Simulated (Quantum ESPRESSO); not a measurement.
# Phonon branches of ZrC

ZrC, cubic, space group Fm3̄m (No. 225); a = 4.709 Å. The plot shows phonons computed with PBE in Quantum ESPRESSO by linear response on a 3 × 3 × 3 mesh of wavevectors (a plane-wave cutoff of 1116 eV and 9 × 9 × 9 k-points). Acoustic and optical branches have colours of their own.

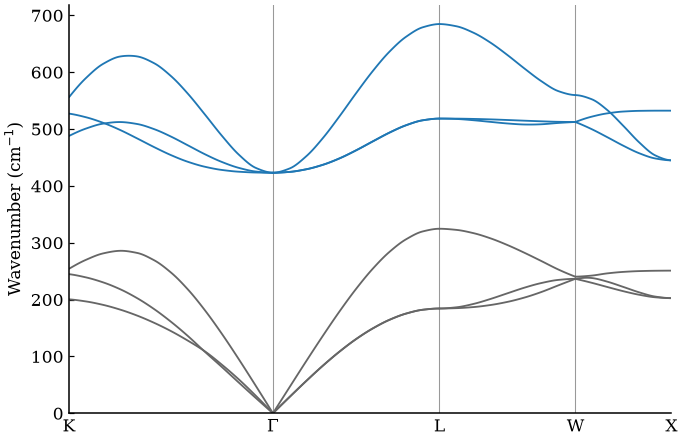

**How many atoms does the primitive cell hold, judging by the number of branches?** Two: there are 6 branches, three for each atom.

**What is the highest frequency on the path, in cm⁻¹ and in THz?** 685 cm⁻¹, which is 20.53 THz.

**What do the slopes of the acoustic branches at Γ tell?** Next to Γ, towards K, the slopes of the three acoustic branches are 4.2, 4.9 and 7.6 km/s; these are the speeds of sound in that direction.

**Which of the acoustic branches coincide along a line from Γ?** Along Γ–L, for example, the two lowest branches coincide: they are the transverse acoustic pair, which reaches 184 cm⁻¹ at L.

Measured cost of this study's runs, whether or not they are used above (PBE, ZrC, 2 atoms, k-mesh 9×9×9, cutoff 1115.7 eV), all on 8 MPI ranks of Arm Neoverse V1, shared host:

| program | run | q-mesh | wall time |
| --- | --- | --- | --- |
| Quantum ESPRESSO's pw.x | SCF | – | 7 s |
| Quantum ESPRESSO's ph.x | phonons by linear response | 3×3×3 | 7.6 min |
| Quantum ESPRESSO's epw.x | Wannier functions and couplings on the coarse meshes | 3×3×3 | 16 min |

Each time is that of one step. Some steps read the files of earlier runs, which need not all be listed here.

[This study's Quantum ESPRESSO runs used version 7.5.]
